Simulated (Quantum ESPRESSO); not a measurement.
# MgB₂ seen along its three axes

MgB₂ (space group P6/mmm, No. 191); a = 3.048 Å and c = 3.453 Å. This is the relaxed structure, by PBEsol with D3(BJ) dispersion in Quantum ESPRESSO.

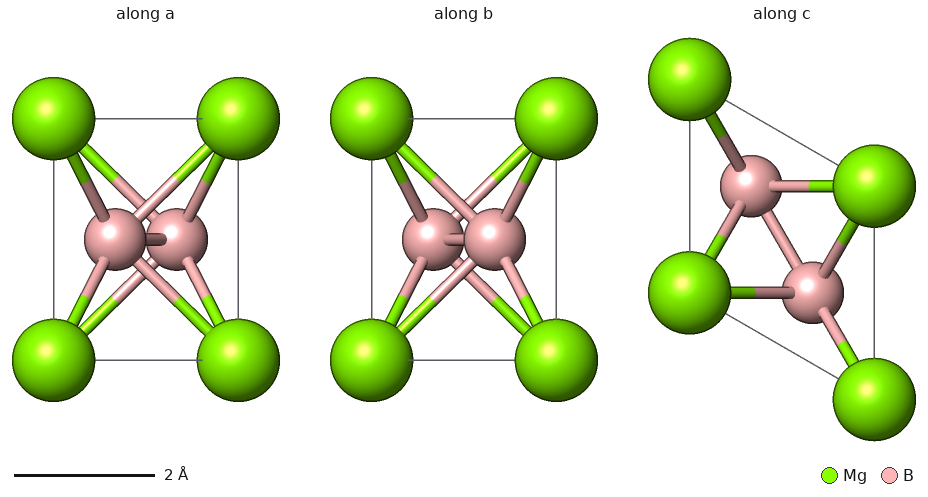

Down c the outline of the cell is a rhombus with angles of 60° and 120°, 3.05 Å on a side. The other two views show the cell's height c = 3.45 Å.

Atoms that lie behind one another merge in such a view: the 10 balls drawn show at 6 places down a, 6 places down b and 6 places down c.

Run time: 40 s on 4 MPI ranks of Arm Neoverse V1, shared host (Quantum ESPRESSO's pw.x, cell relaxation, PBEsol+D3(BJ), MgB2, 3 atoms, k-mesh 12×12×10, cutoff 612.3 eV).

[This study's Quantum ESPRESSO runs used version 7.5.]
